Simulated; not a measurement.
**AlPH (quartet): one geometry, many settings at distance P2–H3 = 4.785 Å**

What do other methods and options give for AlPH (quartet) at this geometry, and how long do they take?

Computed with an electronic-structure code, Gaussian basis. Level: the settings change from run to run.

12 further runs of the same task are left out: 10 that didn't finish, 2 set aside as unsound or not needed.

**1. What is computed**

The geometry derives from a PBE0/def2-TZVP stationary point (not a proven minimum). One bond is set to the value named and the two fragments are kept rigid.

3 atoms, charge 0, spin multiplicity 4.

Atoms are counted from 1 here; the program's logs count them from 0.

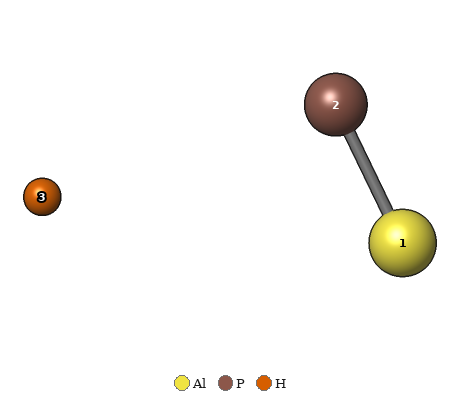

The geometry (aluminium yellow, phosphorus brown, hydrogen orange); atoms are numbered from 1 in the order of the file.

**2. CCSD on UHF/6-31G**

Contents of in.yaml:

```yaml
crystal:
  periodic: [false, false, false]
  atoms:
    - {symbol: Al, position_ang: [0.000000, -0.021461, 1.311465]}
    - {symbol: P, position_ang: [0.000000, -0.129948, -1.077754]}
    - {symbol: H, position_ang: [0.000000, 4.567777, -1.987482]}
basis:
  gaussian: {orbitals: 6-31G}
magnetization: {spin_polarized: true, initial_magnetization: 3}
hamiltonian: {pseudopotentials: {relativity: none}}
correlation: {method: ccsd, electrons: all}
```

Run with:

```console
> dft run in.yaml --threads 1 --pin off --events-out ev --progress --plain --max-ram 2393MiB
```

Standard output:

```text
Functional definition: HF
  name "HF"
  cite "Fock, Z. Phys. 61, 126 (1930) doi:10.1007/BF01340294"
  parent pbe
  exchange = exact_x
  correlation = 0
310 factors; integrals over basis functions are off by at most 1.6e-4 eV
mean field evaluation 1: about -15863.3674 eV, gradient 8.8e0 eV
mean field evaluation 2: about -15863.3702 eV, gradient 8.8e0 eV
mean field evaluation 4: about -15865.3409 eV, gradient 1.9e0 eV
mean field evaluation 8: about -15865.4340 eV, gradient 1.1e-1 eV
mean field evaluation 16: about -15865.5575 eV, gradient 9.4e-1 eV
mean field evaluation 32: about -15865.4317 eV, gradient 2.2e-1 eV
mean field evaluation 64: about -15865.8296 eV, gradient 1.6e-4 eV
mean field evaluation 96: about -15865.8296 eV, gradient 4.0e-6 eV
mean field evaluation 128: about -15865.8298 eV, gradient 9.5e-3 eV
mean field evaluation 160: about -15865.8298 eV, gradient 1.4e-3 eV
mean field evaluation 192: about -15865.8235 eV, gradient 2.0e-1 eV
mean field evaluation 224: about -15865.8297 eV, gradient 3.6e-2 eV
mean field evaluation 256: about -15865.4367 eV, gradient 4.7e-2 eV
mean field evaluation 288: about -15865.4349 eV, gradient 1.0e-5 eV
mean field evaluation 320: about -15865.4349 eV, gradient 1.7e-3 eV
mean field evaluation 352: about -15864.6531 eV, gradient 6.2e-1 eV
mean field evaluation 384: about -15863.2661 eV, gradient 2.6e0 eV
mean field evaluation 416: about -15862.3714 eV, gradient 3.7e0 eV
mean field evaluation 448: about -15865.8182 eV, gradient 3.5e-3 eV
mean field evaluation 480: about -15863.7874 eV, gradient 1.5e-3 eV
mean field evaluation 512: about -15863.8904 eV, gradient 4.1e0 eV
mean field evaluation 544: about -15864.6871 eV, gradient 5.7e-4 eV
mean field evaluation 576: about -15862.2522 eV, gradient 4.9e-1 eV
mean field evaluation 608: about -15862.1697 eV, gradient 1.2e0 eV
mean field evaluation 640: about -15862.1623 eV, gradient 5.5e-1 eV
mean field evaluation 672: about -15863.7889 eV, gradient 7.4e-2 eV
mean field evaluation 704: about -15865.1354 eV, gradient 1.4e0 eV
mean field evaluation 736: about -15864.8408 eV, gradient 8.0e-1 eV
mean field evaluation 768: about -15862.4353 eV, gradient 6.3e-1 eV
mean field evaluation 800: about -15862.0941 eV, gradient 3.6e-1 eV
mean field evaluation 832: about -15861.3603 eV, gradient 7.8e-4 eV
mean field evaluation 864: about -15865.8182 eV, gradient 2.4e-2 eV
mean field evaluation 896: about -15864.6871 eV, gradient 9.0e-3 eV
mean field evaluation 928: about -15862.1497 eV, gradient 5.9e0 eV
mean field evaluation 960: about -15863.5120 eV, gradient 1.5e-2 eV
mean field evaluation 992: about -15862.6480 eV, gradient 2.5e-2 eV
mean field evaluation 1024: about -15861.4672 eV, gradient 2.0e0 eV
mean field evaluation 1056: about -15865.8183 eV, gradient 1.7e-2 eV
mean field evaluation 1088: about -15864.6877 eV, gradient 1.5e-1 eV
mean field evaluation 1120: about -15862.7344 eV, gradient 5.8e0 eV
mean field evaluation 1152: about -15863.5063 eV, gradient 3.2e-1 eV
mean field evaluation 1184: about -15863.0714 eV, gradient 3.0e0 eV
mean field evaluation 1216: about -15862.2743 eV, gradient 6.1e-1 eV
mean field evaluation 1248: about -15865.4356 eV, gradient 6.6e-2 eV
mean field evaluation 1280: about -15864.6133 eV, gradient 2.9e0 eV
mean field evaluation 1312: about -15865.4348 eV, gradient 2.7e-2 eV
mean field evaluation 1344: about -15864.7627 eV, gradient 8.2e-1 eV
mean field evaluation 1376: about -15865.4349 eV, gradient 2.7e-4 eV
mean field evaluation 1408: about -15865.4359 eV, gradient 2.2e-2 eV
mean field evaluation 1440: about -15865.8247 eV, gradient 2.0e-1 eV
mean field evaluation 1472: about -15864.8967 eV, gradient 7.3e-1 eV
mean field evaluation 1504: about -15863.5170 eV, gradient 2.2e0 eV
mean field evaluation 1536: about -15865.7623 eV, gradient 9.1e-1 eV
mean field evaluation 1568: about -15865.8298 eV, gradient 1.3e-2 eV
mean field evaluation 1600: about -15862.4341 eV, gradient 2.3e-1 eV
mean field evaluation 1632: about -15862.6480 eV, gradient 3.9e-4 eV
mean field -15865.82979800 eV, -583.0584908306 hartree, gradient 1.3e-6 eV, S^2 3.890916; 31 other end points of the search recorded, 0 dependent functions left out
determinant -15865.82979800 eV, -583.0584908306 hartree, with singles and doubles -15867.85602078 eV, -583.1329531445 hartree
determinant -15865.82964178 eV, -583.0584850897 hartree, with singles and doubles -15867.85578843 eV, -583.1329446059 hartree
determinant -15865.81820247 eV, -583.0580647028 hartree, with singles and doubles -15867.86021899 eV, -583.1331074260 hartree
determinant -15865.43584984 eV, -583.0440135030 hartree, with singles and doubles -15867.80987906 eV, -583.1312574678 hartree
determinant -15865.43494112 eV, -583.0439801080 hartree, with singles and doubles -15867.80905701 eV, -583.1312272577 hartree
determinant -15864.68711784 eV, -583.0164981095 hartree, with singles and doubles -15866.25000123 eV, -583.0739330147 hartree
determinant -15864.68705559 eV, -583.0164958218 hartree, with singles and doubles -15866.25000933 eV, -583.0739333122 hartree
determinant -15863.78860724 eV, -582.9834784539 hartree, with singles and doubles -15865.48151337 eV, -583.0456916067 hartree
determinant -15863.78743965 eV, -582.9834355457 hartree, with singles and doubles -15865.47965929 eV, -583.0456234704 hartree
determinant -15863.51221460 eV, -582.9733212120 hartree, with singles and doubles -15865.56789025 eV, -583.0488658986 hartree
determinant -15863.51201234 eV, -582.9733137789 hartree, with singles and doubles -15865.56765926 eV, -583.0488574097 hartree
determinant -15862.67511240 eV, -582.9425582735 hartree, with singles and doubles -15864.93844725 eV, -583.0257342948 hartree
determinant -15862.67494245 eV, -582.9425520277 hartree, with singles and doubles -15864.93764486 eV, -583.0257048077 hartree
determinant -15862.64800504 eV, -582.9415620961 hartree, with singles and doubles -15865.28021742 eV, -583.0382941170 hartree
determinant -15862.64770744 eV, -582.9415511595 hartree, with singles and doubles -15865.28018679 eV, -583.0382929913 hartree
determinant -15862.41386147 eV, -582.9329574787 hartree, with singles and doubles -15864.30606604 eV, -583.0024947143 hartree
determinant -15862.41335145 eV, -582.9329387358 hartree, with singles and doubles -15864.30555564 eV, -583.0024759573 hartree
determinant -15865.82979800 eV, -583.0584908306 hartree, with singles and doubles -15867.85945811 eV, -583.1330794642 hartree
determinant -15865.82964178 eV, -583.0584850897 hartree, with singles and doubles -15867.85936453 eV, -583.1330760250 hartree
determinant -15865.81820247 eV, -583.0580647028 hartree, with singles and doubles -15867.86026475 eV, -583.1331091074 hartree
determinant -15865.43584984 eV, -583.0440135030 hartree, with singles and doubles -15867.80919649 eV, -583.1312323835 hartree
determinant -15865.43494112 eV, -583.0439801080 hartree, with singles and doubles -15867.80837629 eV, -583.1312022417 hartree
reference -15865.81820247 eV, -583.0580647028 hartree; 16, 13 occupied and 12, 15 virtual orbitals, 310 factors
second order -1.49184894 eV of doubles, -0.00000000 eV of singles
cycle   1  -2.04206312 eV  change   -8.4e-7 eV  update   9.2e-6
Total energy: -15867.86026559 eV, -583.1331091383 hartree
```

Run time: 13 s. Hardware: 1 thread of Arm Neoverse V2, shared host.

From the report: ⟨S²⟩ of the determinant 3.764 (pure quartet: 3.75); correlation -2.0421 eV; T1 0.010; largest double amplitude 0.06.

**3. CCSD(T) on ROHF/6-31G**

in.yaml, as its differences from that of step 2:

```diff
@@ -8,4 +8,4 @@
   gaussian: {orbitals: 6-31G}
-magnetization: {spin_polarized: true, initial_magnetization: 3}
+magnetization: {spin_polarized: false, initial_magnetization: 3}
 hamiltonian: {pseudopotentials: {relativity: none}}
-correlation: {method: ccsd, electrons: all}
+correlation: {method: ccsd_t, electrons: outside_noble_gas}
```

Same command.

Standard output:

```text
Functional definition: HF
  name "HF"
  cite "Fock, Z. Phys. 61, 126 (1930) doi:10.1007/BF01340294"
  parent pbe
  exchange = exact_x
  correlation = 0
310 factors; integrals over basis functions are off by at most 1.6e-4 eV
mean field evaluation 1: about -15863.8767 eV, gradient 9.9e0 eV
mean field evaluation 2: about -15863.8788 eV, gradient 9.9e0 eV
mean field evaluation 4: about -15865.1646 eV, gradient 1.6e0 eV
mean field evaluation 8: about -15865.2295 eV, gradient 3.2e-1 eV
mean field evaluation 16: about -15865.2404 eV, gradient 9.6e-3 eV
mean field evaluation 32: about -15865.1608 eV, gradient 1.6e0 eV
mean field evaluation 64: about -15865.7640 eV, gradient 2.5e-1 eV
mean field evaluation 96: about -15865.2399 eV, gradient 4.9e-5 eV
mean field evaluation 128: about -15864.9841 eV, gradient 3.7e0 eV
mean field evaluation 160: about -15865.1833 eV, gradient 1.3e0 eV
mean field evaluation 192: about -15861.6601 eV, gradient 4.8e-4 eV
mean field evaluation 224: about -15861.1014 eV, gradient 1.2e-3 eV
mean field evaluation 256: about -15861.1020 eV, gradient 2.3e-2 eV
mean field evaluation 288: about -15862.3644 eV, gradient 1.5e-3 eV
mean field evaluation 320: about -15861.6626 eV, gradient 1.5e-2 eV
mean field evaluation 352: about -15862.1054 eV, gradient 1.2e-1 eV
mean field evaluation 384: about -15865.7672 eV, gradient 2.8e-2 eV
mean field evaluation 416: about -15861.1014 eV, gradient 3.5e-4 eV
mean field evaluation 448: about -15861.1020 eV, gradient 1.3e-3 eV
mean field evaluation 480: about -15862.3641 eV, gradient 1.1e-3 eV
mean field evaluation 512: about -15861.9764 eV, gradient 2.5e0 eV
mean field evaluation 544: about -15862.3549 eV, gradient 3.9e-3 eV
mean field evaluation 576: about -15861.6627 eV, gradient 3.2e-2 eV
mean field evaluation 608: about -15865.7672 eV, gradient 1.1e-2 eV
mean field evaluation 640: about -15865.2398 eV, gradient 2.0e-2 eV
mean field evaluation 672: about -15861.1014 eV, gradient 1.7e-2 eV
mean field evaluation 704: about -15862.1170 eV, gradient 2.2e0 eV
mean field evaluation 736: about -15862.1054 eV, gradient 1.6e-2 eV
mean field evaluation 768: about -15862.1049 eV, gradient 1.5e-2 eV
mean field evaluation 800: about -15857.5247 eV, gradient 8.7e0 eV
mean field evaluation 832: about -15865.7672 eV, gradient 3.4e-3 eV
mean field evaluation 864: about -15865.2405 eV, gradient 1.8e-2 eV
mean field evaluation 896: about -15861.0441 eV, gradient 1.9e0 eV
mean field evaluation 928: about -15861.6626 eV, gradient 4.4e-2 eV
mean field evaluation 960: about -15862.3555 eV, gradient 1.6e-2 eV
mean field evaluation 992: about -15862.3630 eV, gradient 4.2e-1 eV
mean field evaluation 1024: about -15861.1014 eV, gradient 5.0e-3 eV
mean field evaluation 1056: about -15862.3575 eV, gradient 6.7e-2 eV
mean field -15865.76722514 eV, -583.0561913206 hartree, gradient 2.4e-6 eV, S^2 3.750000; 18 other end points of the search recorded, 0 dependent functions left out
mean field evaluation 1088: about -15865.8235 eV, gradient 2.0e-1 eV
mean field evaluation 1120: about -15865.8297 eV, gradient 2.7e-3 eV
mean field evaluation 1152: about -15865.8298 eV, gradient 2.0e-3 eV
mean field evaluation 1184: about -15865.4350 eV, gradient 1.3e-2 eV
mean field evaluation 1216: about -15865.4349 eV, gradient 4.2e-4 eV
mean field evaluation 1248: about -15865.6742 eV, gradient 8.9e-1 eV
determinant -15865.76722514 eV, -583.0561913206 hartree, with singles and doubles -15867.68774738 eV, -583.1267692111 hartree
determinant -15865.24035293 eV, -583.0368291240 hartree, with singles and doubles -15867.63024192 eV, -583.1246559245 hartree
determinant -15865.23985764 eV, -583.0368109224 hartree, with singles and doubles -15867.62943362 eV, -583.1246262199 hartree
determinant -15862.36437317 eV, -582.9311388174 hartree, with singles and doubles -15864.82286013 eV, -583.0214865466 hartree
determinant -15862.36408918 eV, -582.9311283807 hartree, with singles and doubles -15864.82235750 eV, -583.0214680754 hartree
determinant -15862.35549536 eV, -582.9308125639 hartree, with singles and doubles -15864.13249904 eV, -582.9961162445 hartree
determinant -15862.35490711 eV, -582.9307909461 hartree, with singles and doubles -15864.13189930 eV, -582.9960942045 hartree
determinant -15865.76722514 eV, -583.0561913206 hartree, with singles and doubles -15867.68781040 eV, -583.1267715271 hartree
determinant -15865.24035293 eV, -583.0368291240 hartree, with singles and doubles -15867.62922649 eV, -583.1246186080 hartree
determinant -15865.23985764 eV, -583.0368109224 hartree, with singles and doubles -15867.62841422 eV, -583.1245887578 hartree
mean field evaluation 1280: about -15865.7165 eV, gradient 2.1e0 eV
10 core orbitals not correlated: weight in the atoms' cores, before any rotation towards them, 1.000 or more for the frozen orbitals, at most 0.000 for the correlated occupied ones
reference -15865.24035293 eV, -583.0368291240 hartree; 6, 3 occupied and 12, 15 virtual orbitals, 310 factors
second order -1.66995434 eV of doubles, -0.06465304 eV of singles
cycle   1  -2.38887202 eV  change    1.5e-6 eV  update   3.7e-6
perturbative correction -0.09775465 eV, -0.0035924171 hartree
Total energy: -15867.72697960 eV, -583.1282109688 hartree
```

It took 3.4 s on 1 thread of Arm Neoverse V2, shared host.

From the report: correlation -2.4866 eV; T1 0.063; largest double amplitude 0.10.

**4. HF/6-31G**

in.yaml, as its differences from that of step 3:

```diff
@@ -9,3 +9,4 @@
 magnetization: {spin_polarized: false, initial_magnetization: 3}
-hamiltonian: {pseudopotentials: {relativity: none}}
-correlation: {method: ccsd_t, electrons: outside_noble_gas}
+hamiltonian: {xc: hf}
+accuracy: high
+output: {orbitals: {seedname: orbitals}}
```

Same command.

Standard output:

```text
Functional definition: HF
  name "HF"
  cite "Fock, Z. Phys. 61, 126 (1930) doi:10.1007/BF01340294"
  parent pbe
  exchange = exact_x
  correlation = 0
562 factors; integrals over basis functions are off by at most 4.0e-9 eV
mean field evaluation 1: about -15863.8758 eV, gradient 9.9e0 eV
mean field evaluation 2: about -15863.8787 eV, gradient 9.9e0 eV
mean field evaluation 4: about -15865.1647 eV, gradient 1.6e0 eV
mean field evaluation 8: about -15865.2296 eV, gradient 3.2e-1 eV
mean field evaluation 16: about -15865.2405 eV, gradient 9.6e-3 eV
mean field evaluation 32: about -15841.9881 eV, gradient 4.9e1 eV
mean field evaluation 64: about -15865.6167 eV, gradient 6.3e-1 eV
mean field evaluation 96: about -15861.0707 eV, gradient 1.8e0 eV
mean field evaluation 128: about -15865.2399 eV, gradient 1.8e-4 eV
mean field evaluation 160: about -15865.2404 eV, gradient 1.7e-5 eV
mean field evaluation 192: about -15846.0240 eV, gradient 1.4e1 eV
mean field -15865.76728121 eV, -583.0561933813 hartree, gradient 2.4e-8 eV, S^2 3.750000; 5 other end points of the search recorded, 0 dependent functions left out
reference -15865.76728121 eV, -583.0561933813 hartree; 16, 13 occupied and 12, 15 virtual orbitals, 562 factors
Total energy: -15865.76728121 eV, -583.0561933813 hartree
```

Run time: 0.66 s. Hardware: 1 thread of Arm Neoverse V2, shared host.

**5. NEVPT4(SD)(3,4)/cc-pVDZ**

in.yaml, as its differences from that of step 4:

```diff
@@ -7,6 +7,5 @@
 basis:
-  gaussian: {orbitals: 6-31G}
+  gaussian: {orbitals: cc-pVDZ}
 magnetization: {spin_polarized: false, initial_magnetization: 3}
-hamiltonian: {xc: hf}
-accuracy: high
-output: {orbitals: {seedname: orbitals}}
+hamiltonian: {pseudopotentials: {relativity: none}}
+correlation: {method: fic_nevpt4_sd, electrons: valence, active_space: {window: {electrons: 3, orbitals: 4}}}
```

Same command.

Standard output:

```text
Functional definition: HF
  name "HF"
  cite "Fock, Z. Phys. 61, 126 (1930) doi:10.1007/BF01340294"
  parent pbe
  exchange = exact_x
  correlation = 0
417 factors; integrals over basis functions are off by at most 7.3e-4 eV
mean field evaluation 1: about -15863.5210 eV, gradient 8.4e0 eV
mean field evaluation 2: about -15863.5287 eV, gradient 8.5e0 eV
mean field evaluation 4: about -15866.5380 eV, gradient 3.6e0 eV
mean field evaluation 8: about -15866.7060 eV, gradient 4.4e-1 eV
mean field evaluation 16: about -15866.7164 eV, gradient 6.7e-2 eV
mean field evaluation 32: about -15862.2103 eV, gradient 1.1e1 eV
mean field evaluation 64: about -15866.8471 eV, gradient 1.1e0 eV
mean field evaluation 96: about -15867.3480 eV, gradient 4.5e-2 eV
mean field evaluation 128: about -15866.7010 eV, gradient 8.0e-1 eV
mean field evaluation 160: about -15858.9754 eV, gradient 1.3e1 eV
mean field evaluation 192: about -15863.4772 eV, gradient 8.5e0 eV
mean field evaluation 224: about -15866.7625 eV, gradient 4.8e-1 eV
mean field -15867.34804893 eV, -583.1142855233 hartree, gradient 8.3e-6 eV, S^2 3.750000; 14 other end points of the search recorded, 0 dependent functions left out
reference -15867.34804893 eV, -583.1142855233 hartree; 16, 13 occupied and 25, 28 virtual orbitals, 417 factors
state -15867.34804893 eV, -583.1142855233 hartree
state -15867.34804893 eV, -583.1142855233 hartree; corrected -15871.55302891 eV, -583.2688156873 hartree
WARN: 1 active orbitals are nearly empty or full. The corrections depend on them more than the energy does, and are more stable in an active space without them
Total energy: -15871.55302891 eV, -583.2688156873 hartree
```

Wall time 2.6 s (1 thread of Arm Neoverse V2, shared host).

From the report: 2 determinants; active occupations 1.00, 1.00, 1.00, 0.00. The report marks this result as in doubt.

(Part 1 of 2 ends here.)
